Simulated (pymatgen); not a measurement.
# Reading strain from powder lines: GaAsO₄

GaAsO₄ in the trigonal space group P3₁21, a = 4.993 Å and c = 11.366 Å. Kinematic patterns for Cu Kα radiation (1.5418 Å), computed for this cell and for copies with all axes scaled by −2.0 % and +1.0 %.

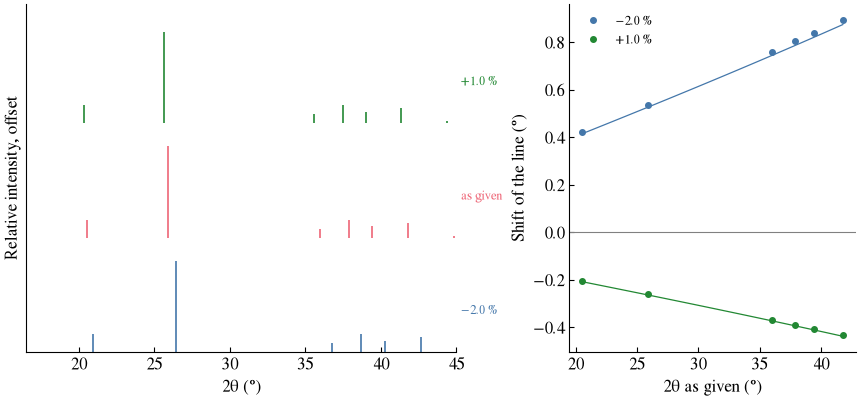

When every axis shrinks by 2.0 %, (100) at 20.54° moves by 0.42° and (200) at 41.78° by 0.89°. Differentiating Bragg's law gives Δ(2θ) = −2 tan θ · Δd/d (the curves on the right), so the same strain shifts lines at high angles most. That's why lattice constants are best taken from them.

Run times and hardware (pymatgen, X-ray powder pattern, GaAsO4): 3 runs, 1.2 to 1.3 s each, on 1 thread of Arm Neoverse V2, shared host.
